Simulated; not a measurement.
# Magnons of LiMnO₂

LiMnO₂, tetragonal, space group I4₁md (No. 109); a = 4.086 Å and c = 8.448 Å. Magnons computed with LDA with a Hubbard term (U − J = 5.2 eV on Mn, a chosen value on which the result depends), from exchange couplings between the atomic moments.

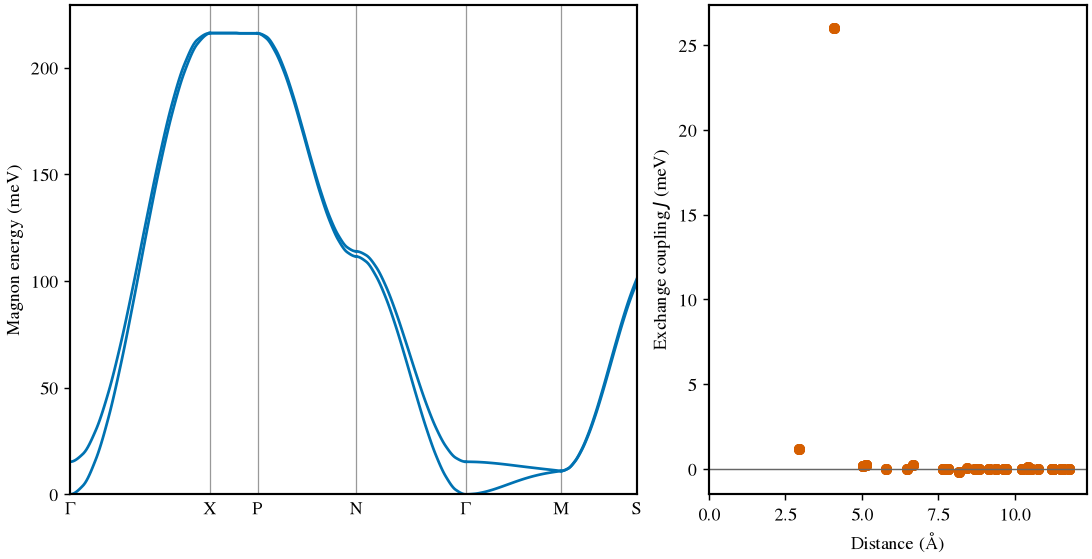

The order computed is ferromagnetic, with moments of 3.56 μB on Mn. It is the lowest of the few orders that were tried for this material, which needn't be the order found in nature. Two branches, one for each magnetic atom of the cell, reach up to 216.2 meV, at X and P. From Γ towards X the energy starts as the square of the wavevector, as it should in a ferromagnet. The right-hand panel shows the strongest couplings. The largest, 26.0 meV between Mn atoms 4.09 Å apart, favours parallel moments. Energies are minus the sum of J e·e′ over all pairs, each counted twice, with unit vectors e. The energy of a magnon is set by couplings divided by the moment that turns. Here that is 4.0 μB an atom, more than the 3.6 μB inside the region counted as the atom: part of the spin density lies outside it. Spin–orbit coupling, which would open a small gap at Γ, and the damping by electron–hole excitations are left out. In a metal that damping can wash out the upper part of the spectrum.

The run says nothing on whether this crystal structure is the stable one.

Measured cost: 16 min on 4 threads of Arm Neoverse V1, shared host (SCF, exchange couplings and bands, from a saved state, LDA+U, spin-polarised, LiMnO2, 8 atoms, k-mesh 10×10×10, cutoff 420 eV). The earlier runs whose files it reads are not counted.
